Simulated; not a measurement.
**CaO (Fm-3m):H_O, thermodynamic levels from a 54-atom cell**

Wanted: the transition levels of a hydrogen on a lattice site in CaO (Fm-3m), from a cell of 54 host atoms with 1 O taken out and 1 H put in.

Main program and level: unnamed code; place-levels on r2SCAN runs: charge-transition levels and formation energies with image-charge correction and potential alignment at the atomic sites; PAW set soft_1.

## 1. The structure

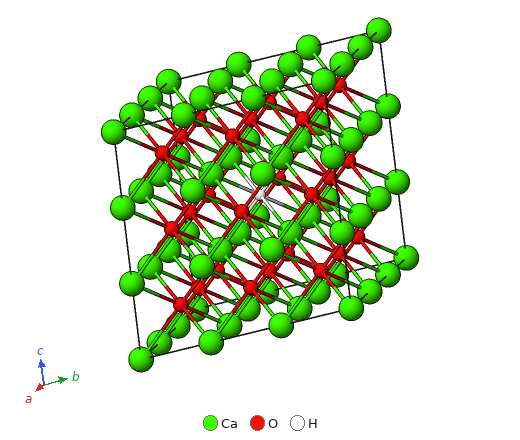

The starting structure, seen slightly off an axis (calcium green, oxygen red, hydrogen white). Bonds to atoms that aren't drawn are left out. Some periodic images of atoms are drawn too.

The cell holds 54 atoms: 27 Ca, 26 O and 1 H. Its edges and angles: a = 10.173 Å, b = 10.173 Å, c = 10.173 Å, α = 60.0°, β = 60.0°, γ = 60.0°. It derives from CaO (space group Fm-3m). Nearest the centre at fractional (0.500, 0.500, 0.500): H28 at 0.00 Å, Ca51 at 2.40 Å, Ca47 at 2.40 Å, Ca35 at 2.40 Å, Ca45 at 2.40 Å, Ca29 at 2.40 Å, Ca33 at 2.40 Å, O22 at 3.39 Å.

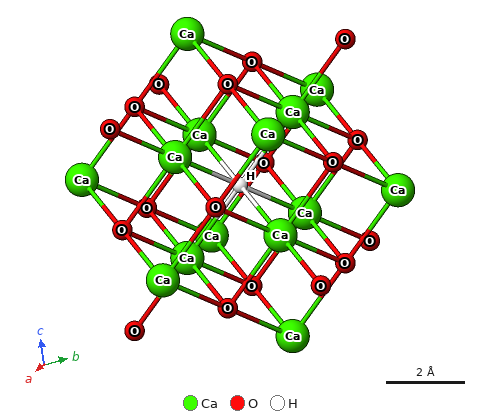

The atoms within 5 Å of the centre.

Screening for the image-charge correction: ε∞ = 3.85, ε0 = 16.67, computed on the host (DFPT, PBEsol, on the r2SCAN cell), and a cell off the functional's own equilibrium shifts the ionic part.

The cell's shortest repeat is 10.2 Å.

## 2. What was run first

Levels follow from differences of total energies between charge states, each relaxed by itself.

Each atom starts 0.05 Å or so off its site in a random direction: a symmetric start keeps its symmetry, and would miss off-centre moves and Jahn–Teller distortions. Forces are taken at one point at (¼, ¼, ¼). The cell holds 1 electron more than the neutral one, with a uniform background that keeps it neutral on the whole.

The sampling was tested on the host first: at the k-points planned (1x1x1 shifted 0.25 0.25 0.25) its energy lies 0.005 eV an atom from the dense-mesh value, under the bound of 0.02 eV set for this test; that bounds the host's error, not the defect's.

One of the inputs; charge, spin and start change from state to state.

qm1.relax/input.yaml

```yaml
crystal:
  lattice:
    - [0.0, 7.19307716, 7.19307716]
    - [7.19307716, 0.0, 7.19307716]
    - [7.19307716, 7.19307716, 0.0]
  atoms:
    - { symbol: Ca, position: [0.0, 0.0, 0.0] }
    - { symbol: O, position: [0.16666667, 0.16666667, 0.16666667] }
[... 7 atom lines left out ...]
    - { symbol: O, position: [0.16666667, 0.5, 0.5] }
[... 1 atom line left out ...]
    - { symbol: O, position: [0.16666667, 0.5, 0.83333333] }
[... 3 atom lines left out ...]
    - { symbol: O, position: [0.16666667, 0.83333333, 0.5] }
[... 5 atom lines left out ...]
    - { symbol: O, position: [0.5, 0.16666667, 0.5] }
[... 1 atom line left out ...]
    - { symbol: O, position: [0.5, 0.16666667, 0.83333333] }
[... 1 atom line left out ...]
    - { symbol: O, position: [0.5, 0.5, 0.16666667] }
[... 1 atom line left out ...]
    - { symbol: H, position: [0.5, 0.5, 0.5] }
    - { symbol: Ca, position: [0.33333333, 0.33333333, 0.66666667] }
    - { symbol: O, position: [0.5, 0.5, 0.83333333] }
[... 1 atom line left out ...]
    - { symbol: O, position: [0.5, 0.83333333, 0.16666667] }
    - { symbol: Ca, position: [0.33333333, 0.66666667, 0.33333333] }
    - { symbol: O, position: [0.5, 0.83333333, 0.5] }
    - { symbol: Ca, position: [0.33333333, 0.66666667, 0.66666667] }
[... 4 atom lines left out ...]
    - { symbol: O, position: [0.83333333, 0.16666667, 0.5] }
[... 3 atom lines left out ...]
    - { symbol: O, position: [0.83333333, 0.5, 0.16666667] }
    - { symbol: Ca, position: [0.66666667, 0.33333333, 0.33333333] }
    - { symbol: O, position: [0.83333333, 0.5, 0.5] }
    - { symbol: Ca, position: [0.66666667, 0.33333333, 0.66666667] }
[... 3 atom lines left out ...]
    - { symbol: Ca, position: [0.66666667, 0.66666667, 0.33333333] }
[... 1 atom line left out ...]
    - { symbol: Ca, position: [0.66666667, 0.66666667, 0.66666667] }
    - { symbol: O, position: [0.83333333, 0.83333333, 0.83333333] }
  host:
    repeats: [3, 3, 3]
    atoms:
      - { symbol: Ca, position: [0.0, 0.0, 0.0] }
      - { symbol: O, position: [0.5, 0.5, 0.5] }
total_charge: -1
basis:
  ecutwfc: 500
  xc_grid: 2
hamiltonian:
  xc: r2scan
  pseudopotentials: { kind: paw, paw: { folder: soft_1 } }
kpoints:
  mp_grid: { grid: [1, 1, 1], shift: [0.25, 0.25, 0.25] }
scf:
  occupations: { method: fixed }
  max_iter: 100
output:
  forces: true
  charged_corrections:
    epsilon: 3.85
    static_epsilon: 16.67
    defect_position: [0.5, 0.5, 0.5]
relax:
  f_tol: 0.02
  max_steps: 80
  random_displacement: { amplitude: 0.05, seed: 1964 }
checkpoint:
  write: "../qm1.relax.run"
  compress: false
  write_wavefunctions: true
  write_every: 100000
```

Command:

```
$ dft run input.yaml --threads 4 --pin off --max-ram 15073MiB --backend cpu --events-out ev --progress --plain --runs-dir out
```

Defect states can disperse in a cell of this size, so the energy is taken again at a 2×2×2 shifted mesh, on the relaxed structure.

The run of this state that the levels use, under r2SCAN:

qm1.point/input.yaml

```yaml
crystal:
  checkpoint: "../qm1.relax.run"
  host: checkpoint
total_charge: -1
basis:
  ecutwfc: 500
  xc_grid: 2
hamiltonian:
  xc: r2scan
  pseudopotentials: { kind: paw, paw: { folder: soft_1 } }
kpoints:
  mp_grid: { grid: [2, 2, 2], shift: [0.5, 0.5, 0.5] }
scf:
  occupations: { method: fermi_dirac, width: 0.01 }
  max_iter: 100
output:
  forces: true
  eigenvalues: true
  charged_corrections:
    epsilon: 3.85
    static_epsilon: 16.67
    defect_position: [0.5, 0.5, 0.5]
  eigenstates: { localisation: true }
  populations: true
  band_densities: [{ bands: [v1, v1] }, { bands: [c1, c1] }]
  write_density: true
  write_potential: true
  volumetric_format: npy
  elf: true
checkpoint:
  read: "../qm1.relax.run"
  write: "../qm1.point.run"
  compress: false
  write_wavefunctions: false
  write_every: 100000
```

Relaxations under r2SCAN at one point at (¼, ¼, ¼); times on 4 threads of Arm Neoverse V1, shared host:

| charge | moment (μB) | occupations | outcome | steps | largest displacement against the far atoms (Å) | time |
| --- | --- | --- | --- | --- | --- | --- |
| −1 | 0 | fixed | converged | 9 | 0.09 | 2.3 min |
| 0 | 1 | fixed | converged | 6 | 0.09 | 4.4 min |
| +1 | 0 | fixed | converged | 5 | 0.10 | 89 s |
| +2 | 1 | fixed | converged | 5 | 0.10 | 4.5 min |
| −1 | 2 | fixed | converged | 12 | 0.10 | 8.1 min |

Single points under r2SCAN at a 2×2×2 shifted mesh; times on 4 threads of Arm Neoverse V1, shared host:

| charge | moment (μB) | occupations | outcome | time |
| --- | --- | --- | --- | --- |
| −1 | 0 | fermi-dirac | converged | 2 min |
| 0 | 1 | fermi-dirac | converged | 4.1 min |
| +1 | 0 | fermi-dirac | converged | 1.7 min |
| +2 | 1 | fermi-dirac | converged | 3.9 min |
| −1 | 2 | fermi-dirac | converged | 4.2 min |

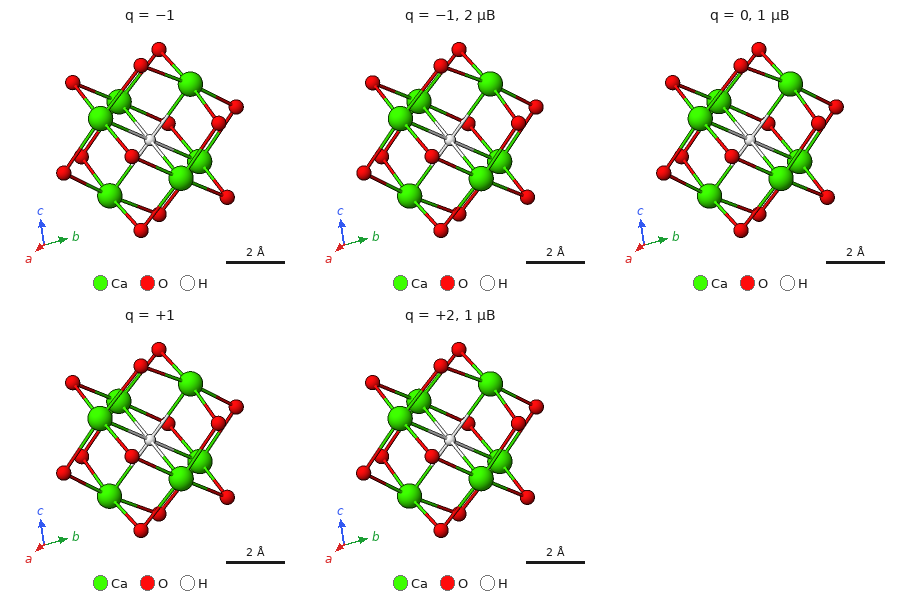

The structures near the centre after relaxation with r2SCAN, by charge.

Distances (Å) from H28 to the nearest atoms after relaxation with r2SCAN:

| charge | moment (μB) | 1. | 2. | 3. | 4. | 5. | 6. |
| --- | --- | --- | --- | --- | --- | --- | --- |
| −1 | 0 | Ca 2.48 | Ca 2.48 | Ca 2.48 | Ca 2.48 | Ca 2.49 | Ca 2.49 |
| −1 | 2 | Ca 2.49 | Ca 2.49 | Ca 2.49 | Ca 2.49 | Ca 2.50 | Ca 2.50 |
| 0 | 1 | Ca 2.49 | Ca 2.49 | Ca 2.49 | Ca 2.49 | Ca 2.49 | Ca 2.49 |
| +1 | 0 | Ca 2.50 | Ca 2.50 | Ca 2.50 | Ca 2.50 | Ca 2.50 | Ca 2.50 |
| +2 | 1 | Ca 2.49 | Ca 2.49 | Ca 2.49 | Ca 2.49 | Ca 2.49 | Ca 2.50 |

## 3. place-levels, r2SCAN

A charged cell interacts with its images and the background, and its potential has another zero than the host's. place-levels removes the first by a point-charge model, screened by the static dielectric constant since the ions have relaxed around the charge, and the second by comparing potentials at atoms far from the defect.

The host is a run of the defect-free crystal in the same cutoffs, grids and k-points, so that basis and sampling errors cancel in part in the differences. The host is run in a cell of 2 atoms on a matching mesh. Its band edges are searched through the zone by a band path, so the gap is smaller than, or equal to, that on the mesh. Chemical potentials are energies per atom of O (O2 molecule) and H (H2 molecule), run with the same functional and cutoff.

levels.point.yaml

```yaml
host:
  run: host.point.run
states: [qm1.point.run, q0_M1.point.run, qp1.point.run, qp2_M1.point.run, qm1_M2.point.run]
geometry_from:
  qm1.point.run: qm1.relax.run
  q0_M1.point.run: q0_M1.relax.run
  qp1.point.run: qp1.relax.run
  qp2_M1.point.run: qp2_M1.relax.run
  qm1_M2.point.run: qm1_M2.relax.run
chemical_potentials:
  O:
    energy: -565.989614
    dataset: <sha256 of the dataset>
  H:
    energy: -15.945394
    dataset: "<sha256 of the dataset>"
epsilon: 3.85
static_epsilon: 16.67
vertical:
  - { from: qm1.point.run, to: qm1.point_neutral.run }
  - { from: qp1.point.run, to: qp1.point_neutral.run }
  - { from: qp2_M1.point.run, to: qp2_M1.point_neutral.run }
  - { from: qm1_M2.point.run, to: qm1_M2.point_neutral.run }
```

Command:

```
$ dft place-levels levels.point.yaml -- --threads 4 --pin off --max-ram 15073MiB
```

Numbers of over 12 decimals in the logs are rounded to 6 here.

Log:

```text
[... repeated set-up lines and file paths are left out, and long positions are rounded to six places ...]
(+2/+1) 0.000 eV above the valence edge (-0.366 eV without the band-filling correction), 4.197 eV under the conduction edge
(+1/0) 4.232 eV above the valence edge (+4.338 eV without the band-filling correction), in the conduction band
(0/-1) 4.243 eV above the valence edge (+4.501 eV without the band-filling correction), in the conduction band
formation energy of charge +2: +2.386 eV with the Fermi level at the valence edge
formation energy of charge +1: +2.386 eV with the Fermi level at the valence edge
formation energy of charge 0: +6.618 eV with the Fermi level at the valence edge
formation energy of charge -1: +10.861 eV with the Fermi level at the valence edge
vertical -1 to 0: no energy, since no alignment is typed
  the change from vertical[0].from (qm1.point.run) to vertical[0].to (qm1.point_neutral.run): by its potential at epsilon 3.85 it is spread over the cell along a vector, with an rms radius of about 6.9 Å (4.0 4.0 4.0 Å across the planes of the cell's [...]
vertical +1 to 0: no energy, since no alignment is typed
  the change from vertical[1].from (qp1.point.run) to vertical[1].to (qp1.point_neutral.run): by its potential at epsilon 3.85 it is spread over the cell along a vector, with an rms radius of about 6.9 Å (4.0 4.0 4.0 Å across the planes of the cell's [...]
vertical +2 to 0: no energy, since no alignment is typed
  the change from vertical[2].from (qp2_M1.point.run) to vertical[2].to (qp2_M1.point_neutral.run): by its potential at epsilon 3.85 it is spread over the cell along a vector, with an rms radius of about 6.9 Å (4.0 4.0 4.0 Å across the planes of the cell's [...]
vertical -1 to 0: no energy, since no alignment is typed
  the change from vertical[3].from (qm1_M2.point.run) to vertical[3].to (qm1_M2.point_neutral.run): by its potential at epsilon 3.85 it stands at 0.502 0.498 0.501, with an rms radius of about 5.5 Å (3.1 3.1 3.3 Å across the planes of the cell's vectors); [...]
  edges by r2scan, gap 4.197 eV; the host is sampled to repeats of 20.35 Å
  the defect's cells are sampled to repeats of 20.35 Å, like sampling
  charge +2: -64102.6091 eV with its correction of +0.224 eV, at epsilon 16.67, aligned at sites: -0.1635 eV, mean over 21 atomic sites at or beyond 5.09 Å from the defect at [0.5000, 0.5000, 0.5000], with -0.000000 for the charge's moments and without [...]
  states[3] (qp2_M1.point.run): levels filled in part (TS 0.005 eV): its energy is of no whole electron's
  charge +1: -64095.5378 eV with its correction of +0.072 eV, at epsilon 16.67, aligned at sites: -0.0659 eV, mean over 21 atomic sites at or beyond 5.09 Å from the defect at [0.5000, 0.5000, 0.5000], with +0.000000 for the charge's moments and without [...]
  charge 0: +0.000 eV for its dipole among its images, +0.000 omitted
  states[1] (q0_M1.point.run): levels filled in part (TS 0.002 eV): its energy is of no whole electron's
  charge -1: -64071.8251 eV with its correction of +0.078 eV, at epsilon 16.67, aligned at sites: +0.0600 eV, mean over 21 atomic sites at or beyond 5.09 Å from the defect at [0.5000, 0.5000, 0.5000], with +0.000000 for the charge's moments and without [...]
  states[0] (qm1.point.run): levels filled in part (TS 0.003 eV): its energy is of no whole electron's
  charge -1: states[4] (qm1_M2.point.run) stands 0.253 eV higher, with a moment of 2.00 μB against 0.00
  states[4] (qm1_M2.point.run): levels filled in part (TS 0.004 eV): its energy is of no whole electron's
  of states[3] (qp2_M1.point.run): how wide its charge is, is not read beside other atoms or cores, and a band state would take no correction. [...]
  of states[2] (qp1.point.run): how wide its charge is, is not read beside other atoms or cores, and a band state would take no correction. [...]
  of states[1] (q0_M1.point.run): a band-filling correction moves a carrier to the host's band edge, which changes its energy by -0.106 eV; [...]
  of states[0] (qm1.point.run): it parts from the run at its places by a charge that spreads by about 4 Å along one vector (1.4 Å or more is wide), by its potential at epsilon 3.85, taken for that of held ions (one typed too small widens it), where the cell [...]
  of states[4] (qm1_M2.point.run): it parts from the run at its places by a charge that spreads by about 3.3 Å along one vector (1.4 Å or more is wide), by its potential at epsilon 3.85, taken for that of held ions (one typed too small widens it), where the [...]
  vertical[0].from (qm1.point.run): levels filled in part (TS 0.003 eV): its energy is of no whole electron's
  of vertical[0].from (qm1.point.run): it parts from the run at its places by a charge that spreads by about 4 Å along one vector (1.4 Å or more is wide), by its potential at epsilon 3.85, taken for that of held ions (one typed too small widens it), where the [...]
  of vertical[0].to (qm1.point_neutral.run): its moments are held at its close (magnetization.spin_locking), by a field of 0.087 eV a Bohr magneton, and its energy and levels are of the state that this holds: a run that lets them go can end lower; [...]
  of vertical[1].from (qp1.point.run): it parts from the run at its places by a charge that spreads by about 4 Å along one vector (1.4 Å or more is wide), by its potential at epsilon 3.85, taken for that of held ions (one typed too small widens it), where the [...]
  vertical[1].to (qp1.point_neutral.run): levels filled in part (TS 0.004 eV): its energy is of no whole electron's
  of vertical[1].to (qp1.point_neutral.run): its moments are held at its close (magnetization.spin_locking), by a field of 0.093 eV a Bohr magneton, and its energy and levels are of the state that this holds: a run that lets them go can end lower; [...]
  vertical[2].from (qp2_M1.point.run): levels filled in part (TS 0.005 eV): its energy is of no whole electron's
  of vertical[2].from (qp2_M1.point.run): stability_check_not_made; [...]
  vertical[2].to (qp2_M1.point_neutral.run): levels filled in part (TS 0.004 eV): its energy is of no whole electron's
  of vertical[2].to (qp2_M1.point_neutral.run): its moments are held at its close (magnetization.spin_locking), by a field of 0.092 eV a Bohr magneton, and its energy and levels are of the state that this holds: a run that lets them go can end lower; [...]
  vertical[3].from (qm1_M2.point.run): levels filled in part (TS 0.004 eV): its energy is of no whole electron's
  of vertical[3].from (qm1_M2.point.run): its moments are held at its close (magnetization.spin_locking), by a field of 0.189 eV a Bohr magneton, and its energy and levels are of the state that this holds: a run that lets them go can end lower; [...]
  vertical[3].to (qm1_M2.point_neutral.run): levels filled in part (TS 0.003 eV): its energy is of no whole electron's
  of vertical[3].to (qm1_M2.point_neutral.run): its moments are held at its close (magnetization.spin_locking), by a field of 0.090 eV a Bohr magneton, and its energy and levels are of the state that this holds: a run that lets them go can end lower; [...]
```

Wall time 0.61 s (4 threads of Arm Neoverse V1, shared host).

Under r2SCAN the gap is 4.20 eV, (+2/+1) 0.00 (with band filling), (+1/0) 4.23 (outside the gap) (with band filling), (0/−1) 4.24 (outside the gap) (with band filling) eV.

Levels between the charges placed, in eV above the valence top:

|  | gap (eV) | (+2/+1) | (+1/0) | (0/−1) |
| --- | --- | --- | --- | --- |
| r2SCAN | 4.20 | 0.00 | 4.23 | 4.24 |

Corrections by state:

| charge | moment (μB) | image terms and alignment (eV) | band filling (eV) | ε used | over the lowest of its charge, as the program ranks them, band filling apart (eV) |
| --- | --- | --- | --- | --- | --- |
| +2 | 1.0 | 0.224 | -0.366 | 16.67 | 0.000 |
| +1 | 0.0 | 0.072 | - | 16.67 | 0.000 |
| 0 | 1.0 | 0.000 | -0.106 | - | 0.000 |
| −1 | 0.0 | 0.078 | -0.364 | 16.67 | 0.000 |
| −1 | 2.0 | 0.101 | - | 16.67 | 0.253 |

The charged structures listed were also run neutral, and place-levels reads from each pair, by the potential or the spins, how wide the charge is by which they differ; that can be the carrier of either run.

| charge | rms radius (Å) | spread where it is widest against the cell (Å) | wide from (Å) | reading |
| --- | --- | --- | --- | --- |
| +2 | 6.9 | 4.01 | 1.44 | wide |
| +1 | 6.9 | 4.01 | 1.44 | wide |
| −1 | 6.9 | 4.01 | 1.44 | wide |

The neutral runs of these pairs need not share the spin of the lowest neutral state, and very wide values only mean spread over the cell.

From the program's caveats on the states, each cut to its opening words:

- charge +2 (1 μB), +1: how wide its charge is, is not read beside other atoms or cores, and a band state would take no correction
- charge +2 (1 μB): a band-filling correction moves a carrier to the host's band edge, which changes its energy by -0.366 eV
- charge +2 (1 μB), +1, 0 (1 μB), −1, −1 (2 μB): its alignment with the host at atomic sites is doubtful: the cell is too small to show whether the defect's potential has decayed: take a larger one
- charge +2 (1 μB), 0 (1 μB), −1 (2 μB): flagged: stability check not made
- charge 0 (1 μB): a band-filling correction moves a carrier to the host's band edge, which changes its energy by -0.106 eV
- charge 0 (1 μB): its moments are held at its close (magnetization.spin_locking), by a field of 0.090 eV a Bohr magneton, and its energy and levels are of the state that this [...]
- charge −1: it parts from the run at its places by a charge that spreads by about 4 Å along one vector (1.4 Å or more is wide), by its potential at epsilon 3.85, taken for [...]
- charge −1: a band-filling correction moves a carrier to the host's band edge, which changes its energy by -0.364 eV
- charge −1: the host's ions (past the first shell or, of a walk that freed a part, those that it held) aren't shown at rest: they stand up to 0.032 Å off their sites, 0.41 [...]
- charge −1 (2 μB): it parts from the run at its places by a charge that spreads by about 3.3 Å along one vector (1.4 Å or more is wide), by its potential at epsilon 3.85, taken [...]
- charge −1 (2 μB): its moments are held at its close (magnetization.spin_locking), by a field of 0.189 eV a Bohr magneton, and its energy and levels are of the state that this [...]

The host's formation energy from the elements is -3.216 eV per atom; it sets how far the chemical potentials can move.

Limit set by the element alone; other compounds of these elements are not counted. Chemical potentials from the elements' reference states: Ca 0.00 eV, O -6.43 eV, H 0.00 eV. Formation energy by charge state (Ca-rich; gap 4.20 eV):

| charge | at valence top (eV) | at conduction bottom (eV) | correction included (eV) |
| --- | --- | --- | --- |
| +2 | -4.05 | 4.35 | -0.14 |
| +1 | -4.05 | 0.15 | 0.07 |
| 0 | 0.18 | 0.18 | -0.11 |
| −1 | 4.43 | 0.23 | -0.29 |

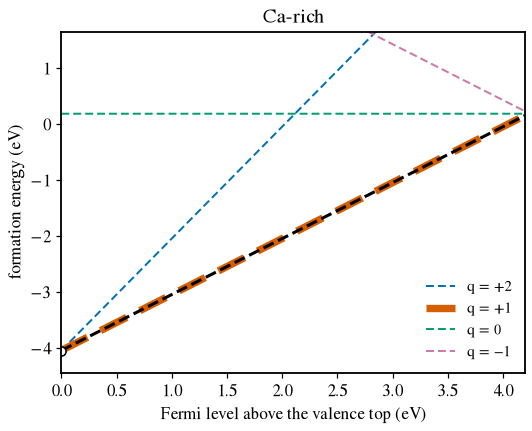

Formation energy against Fermi level; the thick line follows the lowest charge state and circles mark the transition levels.

Limit set by the element alone; other compounds of these elements are not counted. Chemical potentials from the elements' reference states: O 0.00 eV, Ca -6.43 eV, H 0.00 eV. Formation energies (O-rich), with the Fermi level at the valence top and at the conduction bottom (gap 4.20 eV):

| charge | at valence top (eV) | at conduction bottom (eV) | correction included (eV) |
| --- | --- | --- | --- |
| +2 | 2.39 | 10.78 | -0.14 |
| +1 | 2.39 | 6.58 | 0.07 |
| 0 | 6.62 | 6.62 | -0.11 |
| −1 | 10.86 | 6.66 | -0.29 |

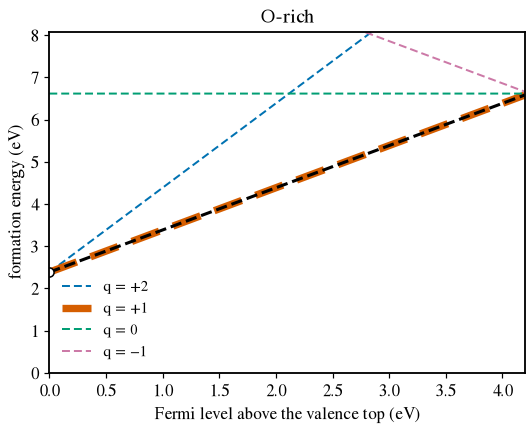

Formation energy against Fermi level; the thick line follows the lowest charge state and circles mark the transition levels.

The charge transition levels (eV, zero at the valence-band top of the host):

|  | conduction bottom | valence top |
| --- | --- | --- |
| H_O | 4.20 | 0.00 |

|  | level | energy (eV) |
| --- | --- | --- |
| H_O | (+2/+1) | 0.00 |
| H_O | (+1/0) | 4.23 |
| H_O | (0/−1) | 4.24 |

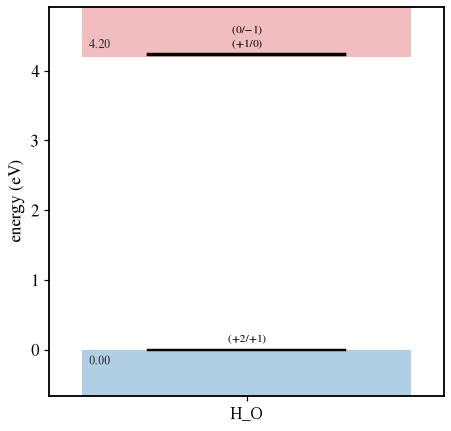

Charge transition levels. Shaded: valence and conduction bands.

(Part 1 of 2 ends here.)

[Logs are printed without paths, hosts, clocks, repeated set-up lines and the standing remarks that a program may print on its own settings, such as how far it seeks lower states.]

[Hosts, paths, dates, database ids (printed as entryN), source tags and the programs' standing remarks are cut or masked in the printed files.]

[Where a table of states has a column of steps, it counts the stored structures, which are thinned; the runs took as many ionic steps or more.]

[A defect's name tells the site on which it was built; relaxed atoms can leave that site.]

[For some hosts the program warned that the k-mesh of the response run may be too coarse for force constants and the static dielectric constant; such warnings are not shown here.]
